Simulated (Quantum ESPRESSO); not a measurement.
**MnAu: energy against a fixed spin moment**

How stiff is the total moment of MnAu, and does E(M) have further minima?

Main program and level: Quantum ESPRESSO 7.5; PBE; plane waves with GBRV 1.5 PBE potentials, no spin-orbit coupling.

### 1. Starting point

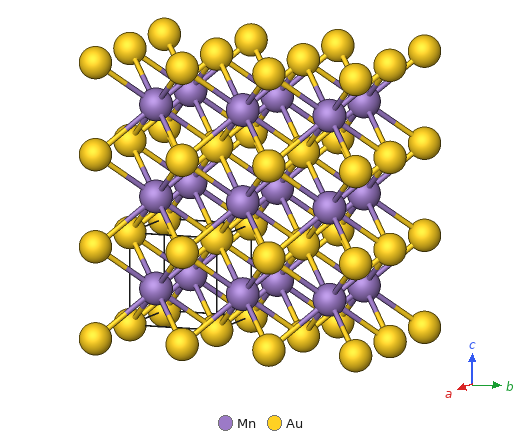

Start, viewed slightly off an axis; manganese light purple, gold yellow. 2×3×3 cells are drawn. Some periodic images of atoms are drawn too.

As a file:

```cif
data_structure
_symmetry_space_group_name_H-M 'Pm-3m'
_symmetry_Int_Tables_number 221
_cell_length_a 3.2078
_cell_length_b 3.2078
_cell_length_c 3.2078
_cell_angle_alpha 90.000
_cell_angle_beta 90.000
_cell_angle_gamma 90.000
_cell_volume 33.01
loop_
_atom_site_label
_atom_site_type_symbol
_atom_site_symmetry_multiplicity
_atom_site_Wyckoff_symbol
_atom_site_fract_x
_atom_site_fract_y
_atom_site_fract_z
_atom_site_occupancy
Mn1 Mn 1 b 0.50000 0.50000 0.50000 1
Au1 Au 1 a 0.00000 0.00000 0.00000 1
```

The cell comes from Materials Project 2023-11-01, a database of computed structures, and need not be the stable phase.

### 2. No moment imposed

The input, pw.in:

```
&CONTROL
  calculation = 'scf'
  prefix = 'pwscf'
  outdir = './tmp'
  pseudo_dir = './pseudo'
  disk_io = 'nowf'
/
&SYSTEM
  ibrav = 0
  celldm(1) = 8
  nat = 2
  ntyp = 2
  ecutwfc = 40
  ecutrho = 280
  nbnd = 22
  occupations = 'smearing'
  smearing = 'fd'
  degauss = 0.00999582
  nspin = 2
  starting_magnetization(1) = 0.2333
  starting_magnetization(2) = 0
/
&ELECTRONS
  conv_thr = 4d-09
  electron_maxstep = 150
  mixing_beta = 0.3
/
ATOMIC_SPECIES
Mn     54.9380 mn_pbe_v1.5.uspp.F.UPF
Au    196.9666 au_pbe_v1.uspp.F.UPF
CELL_PARAMETERS alat
   0.7577230282948    0.0000000000000    0.0000000000000
   0.0000000000000    0.7577230282948    0.0000000000000
   0.0000000000000    0.0000000000000    0.7577230282948
ATOMIC_POSITIONS crystal
Mn      0.5000000000    0.5000000000    0.5000000000
Au      0.0000000000    0.0000000000    0.0000000000
K_POINTS automatic
8 8 8 0 0 0
```

On the command line:

```
OMP_NUM_THREADS=1 mpirun -n 2 pw.x -nk 2 -in pw.in > pw.out
```

The log of the run:

```text
Program PWSCF v.7.5 starts

     Message from routine setup:
     using ibrav=0 with symmetry is DISCOURAGED, use correct ibrav instead

     K-points division:     npool     =       2
     Subspace diagonalization in iterative solution of the eigenvalue problem:

     G-vector sticks info
     --------------------
     sticks:   dense  smooth     PW     G-vecs:    dense   smooth      PW
     Sum         821     473    145                17557     7521    1365

     Using Slab Decomposition

     bravais-lattice index     =            0
     lattice parameter (alat)  =       8.0000  a.u.
     unit-cell volume          =     222.7416 (a.u.)^3
     number of atoms/cell      =            2
     number of atomic types    =            2
     number of electrons       =        26.00
     number of Kohn-Sham states=           22
     kinetic-energy cutoff     =      40.0000  Ry
     charge density cutoff     =     280.0000  Ry
     scf convergence threshold =      4.0E-09
     mixing beta               =       0.3000
     number of iterations used =            8  plain     mixing
     Exchange-correlation= SLA  PW   PBE  PBE
                           (   1   4   3   4   0   0   0)

     celldm(1)=   8.000000  celldm(2)=   0.000000  celldm(3)=   0.000000
     celldm(4)=   0.000000  celldm(5)=   0.000000  celldm(6)=   0.000000

     crystal axes: (cart. coord. in units of alat)
               a(1) = (   0.757723   0.000000   0.000000 )
               a(2) = (   0.000000   0.757723   0.000000 )
               a(3) = (   0.000000   0.000000   0.757723 )

     reciprocal axes: (cart. coord. in units 2 pi/alat)
               b(1) = (  1.319743  0.000000  0.000000 )
               b(2) = (  0.000000  1.319743  0.000000 )
               b(3) = (  0.000000  0.000000  1.319743 )

     PseudoPot. # 1 for Mn read from file:
     mn_pbe_v1.5.uspp.F.UPF
     Pseudo is Ultrasoft + core correction, Zval = 15.0
     Generated by new atomic code, or converted to UPF format
     Using radial grid of  859 points,  6 beta functions with:
                l(1) =   0
                l(2) =   0
                l(3) =   1
                l(4) =   1
                l(5) =   2
                l(6) =   2
     Q(r) pseudized with  8 coefficients,  rinner =    0.950   0.950   0.950
                                                       0.950   0.950

     PseudoPot. # 2 for Au read from file:
     au_pbe_v1.uspp.F.UPF
     Pseudo is Ultrasoft + core correction, Zval = 11.0
     Generated by new atomic code, or converted to UPF format
     Using radial grid of  985 points,  7 beta functions with:
                l(1) =   0
                l(2) =   0
                l(3) =   1
                l(4) =   1
                l(5) =   2
                l(6) =   2
                l(7) =   3
     Q(r) pseudized with  6 coefficients,  rinner =    1.900   1.900   1.900
                                                       1.900   1.900   1.900
                                                       1.900

     atomic species   valence    mass     pseudopotential
     Mn               15.00    54.93800     Mn( 1.00)
     Au               11.00   196.96660     Au( 1.00)

     Starting magnetic structure
     atomic species   magnetization
     Mn              0.233
     Au              0.000

     48 Sym. Ops., with inversion, found

   Cartesian axes

     site n.     atom                  positions (alat units)
         1        Mn     tau(   1) = (   0.3788615   0.3788615   0.3788615  )
         2        Au     tau(   2) = (   0.0000000   0.0000000   0.0000000  )

     number of k points=    35  Fermi-Dirac smearing, width (Ry)=  0.0100
                       cart. coord. in units 2pi/alat
        k(    1) = (   0.0000000   0.0000000   0.0000000), wk =   0.0019531
        k(    2) = (   0.0000000   0.0000000   0.1649679), wk =   0.0117188
        k(    3) = (   0.0000000   0.0000000   0.3299359), wk =   0.0117188
        k(    4) = (   0.0000000   0.0000000   0.4949038), wk =   0.0117188
        k(    5) = (   0.0000000   0.0000000  -0.6598717), wk =   0.0058594
        [... 30 further k-points ...]

     Dense  grid:    17557 G-vectors     FFT dimensions: (  36,  36,  36)

     Smooth grid:     7521 G-vectors     FFT dimensions: (  25,  25,  25)

     Check: negative core charge=   -0.000025
     Generating pointlists ...
     new r_m :   0.2707 (alat units)  2.1655 (a.u.) for type    1
     new r_m :   0.2707 (alat units)  2.1655 (a.u.) for type    2

     Initial potential from superposition of free atoms

     starting charge      25.4998, renormalised to      26.0000
     Starting wfcs are   22 randomized atomic wfcs

     Self-consistent Calculation

     iteration #  1     ecut=    40.00 Ry     beta= 0.30
     Davidson diagonalization with overlap
     ethr =  1.00E-02,  avg # of iterations =  3.9

     total energy              =    -326.10295979 Ry
     estimated scf accuracy    <       0.58575061 Ry

     total magnetization       =     3.76 Bohr mag/cell
     absolute magnetization    =     3.80 Bohr mag/cell

     iteration #  2     ecut=    40.00 Ry     beta= 0.30
     Davidson diagonalization with overlap
     ethr =  2.25E-03,  avg # of iterations =  2.0

     total energy              =    -326.19053841 Ry
     estimated scf accuracy    <       0.02304622 Ry

     total magnetization       =     3.91 Bohr mag/cell
     absolute magnetization    =     3.99 Bohr mag/cell

     iteration #  3     ecut=    40.00 Ry     beta= 0.30
     Davidson diagonalization with overlap
     ethr =  8.86E-05,  avg # of iterations =  2.9

     negative rho (up, down):  0.000E+00 1.404E-04

     total energy              =    -326.19976814 Ry
     estimated scf accuracy    <       0.00662457 Ry

     total magnetization       =     3.96 Bohr mag/cell
     absolute magnetization    =     4.06 Bohr mag/cell

     [... further iterations left out ...]

     iteration #  8     ecut=    40.00 Ry     beta= 0.30
     Davidson diagonalization with overlap
     ethr =  1.75E-08,  avg # of iterations =  2.5

     negative rho (up, down):  0.000E+00 3.126E-04

     total energy              =    -326.20158500 Ry
     estimated scf accuracy    <       0.00001199 Ry

     total magnetization       =     4.08 Bohr mag/cell
     absolute magnetization    =     4.24 Bohr mag/cell

     iteration #  9     ecut=    40.00 Ry     beta= 0.30
     Davidson diagonalization with overlap
     ethr =  1.75E-08,  avg # of iterations =  1.5

     negative rho (up, down):  0.000E+00 3.112E-04

     total energy              =    -326.20158591 Ry
     estimated scf accuracy    <       0.00000079 Ry

     total magnetization       =     4.08 Bohr mag/cell
     absolute magnetization    =     4.24 Bohr mag/cell

     iteration # 10     ecut=    40.00 Ry     beta= 0.30
     Davidson diagonalization with overlap
     ethr =  3.06E-09,  avg # of iterations =  2.1

     negative rho (up, down):  0.000E+00 3.117E-04

     total energy              =    -326.20158626 Ry
     estimated scf accuracy    <       0.00000022 Ry

     total magnetization       =     4.08 Bohr mag/cell
     absolute magnetization    =     4.24 Bohr mag/cell

     iteration # 11     ecut=    40.00 Ry     beta= 0.30
     Davidson diagonalization with overlap
     ethr =  8.31E-10,  avg # of iterations =  1.9

     negative rho (up, down):  0.000E+00 3.116E-04

     Magnetic moment per site  (integrated on atomic sphere of radius R)
     atom   1 (R=0.271)  charge= 13.5940  magn=  3.9091
     atom   2 (R=0.271)  charge=  9.1193  magn=  0.0840

     End of self-consistent calculation

     [... lines left out ...]
     the Fermi energy is    14.8172 ev

!    total energy              =    -326.20158633 Ry
     estimated scf accuracy    <          6.9E-10 Ry
     smearing contrib. (-TS)   =      -0.00565714 Ry
     internal energy E=F+TS    =    -326.19592919 Ry

     The total energy is F=E-TS. E is the sum of the following terms:
     one-electron contribution =    -102.98071021 Ry
     hartree contribution      =      71.29063114 Ry
     xc contribution           =     -88.89909285 Ry
     ewald contribution        =    -205.60675726 Ry

     total magnetization       =     4.08 Bohr mag/cell
     absolute magnetization    =     4.24 Bohr mag/cell

     convergence has been achieved in  11 iterations

=------------------------------------------------------------------------------=
   JOB DONE.
=------------------------------------------------------------------------------=
```

Wall time 11 s (2 MPI ranks of Arm Neoverse V2, shared host); peak memory 0.27 GiB; 22 s of CPU time.

Spin moment in the atom's sphere by atom:

| atom | spin moment in the atom's sphere (μB) |
| --- | --- |
| Mn1 | 3.91 |
| Au2 | 0.08 |

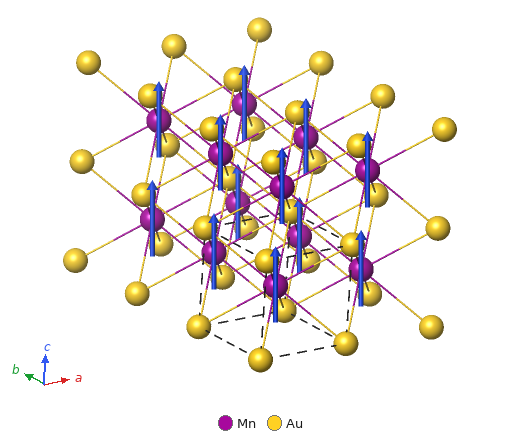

Spin moment in the atom's sphere as arrows, the longest 3.91 μB. Up and down stand for the sign. Arrows give size and sign along the axis of quantisation, drawn up and down the page. 2×3×2 cells are drawn. Some periodic images of atoms are drawn too.

This step gave:

- smearing term TS: 0.07697 eV
- magnetization: 4.079 μB
- absolute magnetization: 4.235 μB
- final state: ferromagnetic

### 3. Moment fixed at 0 μB

The two spin channels are filled to separate Fermi energies, so that the total moment meets the target. Half of the up one less the down one is the slope dE/dM.

pw.in: that of step 2 with these lines changed.

```diff
@@ -14,3 +14,3 @@
   ecutrho = 280
-  nbnd = 22
+  nbnd = 23
   occupations = 'smearing'
@@ -19,4 +19,5 @@
   nspin = 2
-  starting_magnetization(1) = 0.2333
+  starting_magnetization(1) = 0.0117
   starting_magnetization(2) = 0
+  tot_magnetization = 0
 /
```

The log of the run:

```text
     [... lines left out ...]
Program PWSCF v.7.5 starts
     [... lines left out ...]
     number of atoms/cell      =            2
     [... lines left out ...]
     number of electrons       =        26.00 (up:  13.00, down:  13.00)
     number of Kohn-Sham states=           23
     kinetic-energy cutoff     =      40.0000  Ry
     charge density cutoff     =     280.0000  Ry
     scf convergence threshold =      4.0E-09
     [... lines left out ...]
     48 Sym. Ops., with inversion, found
     [... lines left out ...]
     number of k points=    35  Fermi-Dirac smearing, width (Ry)=  0.0100
     [... lines left out ...]
     iteration # 13     ecut=    40.00 Ry     beta= 0.30
     [... lines left out ...]
     Magnetic moment per site  (integrated on atomic sphere of radius R)
     atom   1 (R=0.271)  charge= 13.6316  magn=  0.0000
     atom   2 (R=0.271)  charge=  9.0685  magn= -0.0000
     [... lines left out ...]
     the spin up/dw Fermi energies are    14.0318   14.0318 ev
!    total energy              =    -326.09052347 Ry
     estimated scf accuracy    <          7.4E-10 Ry
     smearing contrib. (-TS)   =      -0.02240539 Ry
     [... lines left out ...]
     total magnetization       =     0.00 Bohr mag/cell
     absolute magnetization    =     0.00 Bohr mag/cell
     convergence has been achieved in  13 iterations
```

Elapsed: 13 s, on 2 MPI ranks; peak memory 0.28 GiB.

Read from the output:

```
magnetization                                 : 0 μB
absolute magnetization                        : 0 μB
half the difference of the two Fermi energies : 0 meV
largest moment                                : 0 μB
```

### 4. Moment fixed at 0.688 μB

pw.in: that of step 3 with these lines changed.

```diff
@@ -19,5 +19,5 @@
   nspin = 2
-  starting_magnetization(1) = 0.0117
+  starting_magnetization(1) = 0.0459
   starting_magnetization(2) = 0
-  tot_magnetization = 0
+  tot_magnetization = 0.688
 /
```

The log of the run:

```text
     [... lines left out ...]
Program PWSCF v.7.5 starts
     [... lines left out ...]
     number of atoms/cell      =            2
     [... lines left out ...]
     number of electrons       =        26.00 (up:  13.34, down:  12.66)
     number of Kohn-Sham states=           23
     kinetic-energy cutoff     =      40.0000  Ry
     charge density cutoff     =     280.0000  Ry
     scf convergence threshold =      4.0E-09
     [... lines left out ...]
     48 Sym. Ops., with inversion, found
     [... lines left out ...]
     number of k points=    35  Fermi-Dirac smearing, width (Ry)=  0.0100
     [... lines left out ...]
     iteration # 17     ecut=    40.00 Ry     beta= 0.30
     [... lines left out ...]
     Magnetic moment per site  (integrated on atomic sphere of radius R)
     atom   1 (R=0.271)  charge= 13.6307  magn=  0.7632
     atom   2 (R=0.271)  charge=  9.0701  magn= -0.0320
     [... lines left out ...]
     the spin up/dw Fermi energies are    13.8687   14.2291 ev
!    total energy              =    -326.09507306 Ry
     estimated scf accuracy    <          1.6E-09 Ry
     smearing contrib. (-TS)   =      -0.02266657 Ry
     [... lines left out ...]
     total magnetization       =     0.69 Bohr mag/cell
     absolute magnetization    =     0.85 Bohr mag/cell
     convergence has been achieved in  17 iterations
```

Run time: 16 s. Hardware: 2 MPI ranks; peak memory 0.24 GiB.

Spin moment in the atom's sphere by atom:

| atom | spin moment in the atom's sphere (μB) |
| --- | --- |
| Mn1 | 0.763 |
| Au2 | -0.032 |

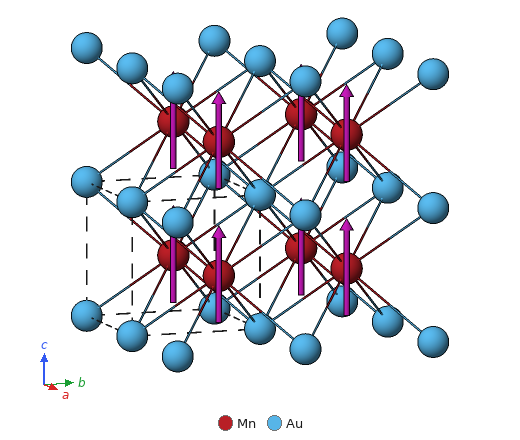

Spin moment in the atom's sphere as arrows, the longest 0.763 μB. Up and down stand for the sign. Arrows give size and sign along the axis of quantisation, drawn up and down the page. 2×2×2 cells are drawn. Some periodic images of atoms are drawn too.

This step gave:

```yaml
magnetization: 0.688 μB
absolute_magnetization: 0.849 μB
half_the_difference_of_the_two_fermi_energies: -180.2 meV
```

### 5. Moment fixed at 1.377 μB

pw.in: that of step 4 with these lines changed.

```diff
@@ -19,5 +19,5 @@
   nspin = 2
-  starting_magnetization(1) = 0.0459
+  starting_magnetization(1) = 0.0918
   starting_magnetization(2) = 0
-  tot_magnetization = 0.688
+  tot_magnetization = 1.377
 /
```

The log of the run:

```text
     [... lines left out ...]
Program PWSCF v.7.5 starts
     [... lines left out ...]
     number of atoms/cell      =            2
     [... lines left out ...]
     number of electrons       =        26.00 (up:  13.69, down:  12.31)
     number of Kohn-Sham states=           23
     kinetic-energy cutoff     =      40.0000  Ry
     charge density cutoff     =     280.0000  Ry
     scf convergence threshold =      4.0E-09
     [... lines left out ...]
     48 Sym. Ops., with inversion, found
     [... lines left out ...]
     number of k points=    35  Fermi-Dirac smearing, width (Ry)=  0.0100
     [... lines left out ...]
     iteration # 14     ecut=    40.00 Ry     beta= 0.30
     [... lines left out ...]
     Magnetic moment per site  (integrated on atomic sphere of radius R)
     atom   1 (R=0.271)  charge= 13.6291  magn=  1.5120
     atom   2 (R=0.271)  charge=  9.0742  magn= -0.0571
     [... lines left out ...]
     the spin up/dw Fermi energies are    13.7404   14.4585 ev
!    total energy              =    -326.10876077 Ry
     estimated scf accuracy    <          1.3E-09 Ry
     smearing contrib. (-TS)   =      -0.02246997 Ry
     [... lines left out ...]
     total magnetization       =     1.38 Bohr mag/cell
     absolute magnetization    =     1.67 Bohr mag/cell
     convergence has been achieved in  14 iterations
```

Wall time 14 s (2 MPI ranks); peak memory 0.2 GiB.

Read from the output:

```yaml
magnetization: 1.377 μB
absolute_magnetization: 1.673 μB
half_the_difference_of_the_two_fermi_energies: -359.1 meV
largest_moment: 1.512 μB
```

### 6. The curve

The runs not shown differ in the target, the start and the number of states alone. The point at 4.08 μB is the free run, entered with slope zero.

Table of energy over the lowest by total spin moment:

| total spin moment (μB a cell) | energy over the lowest (meV a cell) |
| --- | --- |
| 0.00 | 1511 |
| 0.69 | 1449 |
| 1.38 | 1263 |
| 2.06 | 960 |
| 2.75 | 570 |
| 3.44 | 175 |
| 4.08 | 0 |
| 4.13 | 0.924 |
| 4.82 | 241 |
| 5.51 | 1028 |

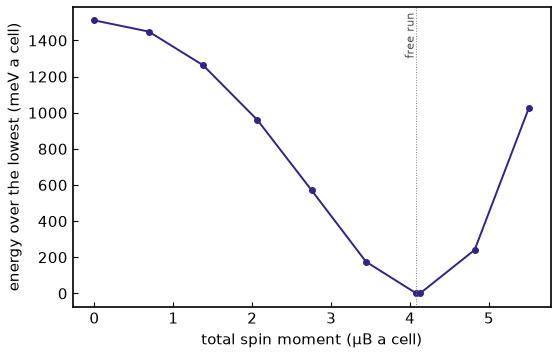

Energy over the lowest, plotted against total spin moment.

Table of dE/dM by total spin moment:

| total spin moment (μB a cell) | dE/dM (meV/μB) |
| --- | --- |
| 0.00 | -0.00840 |
| 0.69 | -180 |
| 1.38 | -359 |
| 2.06 | -514 |
| 2.75 | -601 |
| 3.44 | -499 |
| 4.08 | 0 |
| 4.13 | 36.6 |
| 4.82 | 684 |
| 5.51 | 1640 |

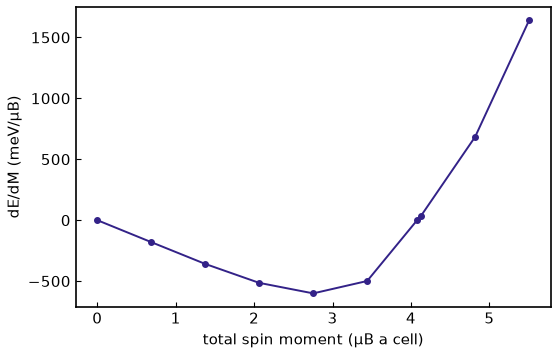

dE/dM, plotted against total spin moment.

Table of largest site moment by total spin moment:

| total spin moment (μB a cell) | largest site moment (μB) |
| --- | --- |
| 0.00 | 3.9e-5 |
| 0.69 | 0.763 |
| 1.38 | 1.51 |
| 2.06 | 2.23 |
| 2.75 | 2.90 |
| 3.44 | 3.49 |
| 4.08 | 3.91 |
| 4.13 | 3.94 |
| 4.82 | 4.26 |
| 5.51 | 4.52 |

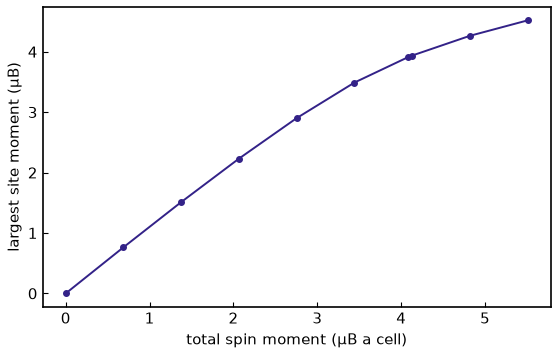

Largest site moment against total spin moment.

### 7. Summary of results

```
moment of the free run                              : 4.08 μB a cell
energy at zero total moment                         : 1511 meV a cell over the lowest
ΔE/ΔM² from the lowest point to 4.82 and to 3.44 μB : 440 and 431 meV/μB²
```

In words: At zero total moment the site moments vanish, so the 1511 meV a cell is the energy of forming them. The points show one minimum alone. The cell holds one seeded atom, so opposed orders, which may lie lower, cannot form in it. Energies are free energies at an electronic temperature of 1580 K, which lowers moments and differences where the moments are itinerant.

[Logs and program files are shortened in this print: banners, set-up blocks, solver, clock and traceback lines can be left out without a mark of their own.]

[Logs are printed without paths, hosts, clocks, repeated set-up lines and the standing remarks that a program may print on its own settings, such as how far it seeks lower states.]

[Hosts, paths, dates, database ids (printed as entryN), source tags and the programs' standing remarks are cut or masked in the printed files.]

[Where a cell is said to come from a database of computed structures, the database is the Materials Project.]
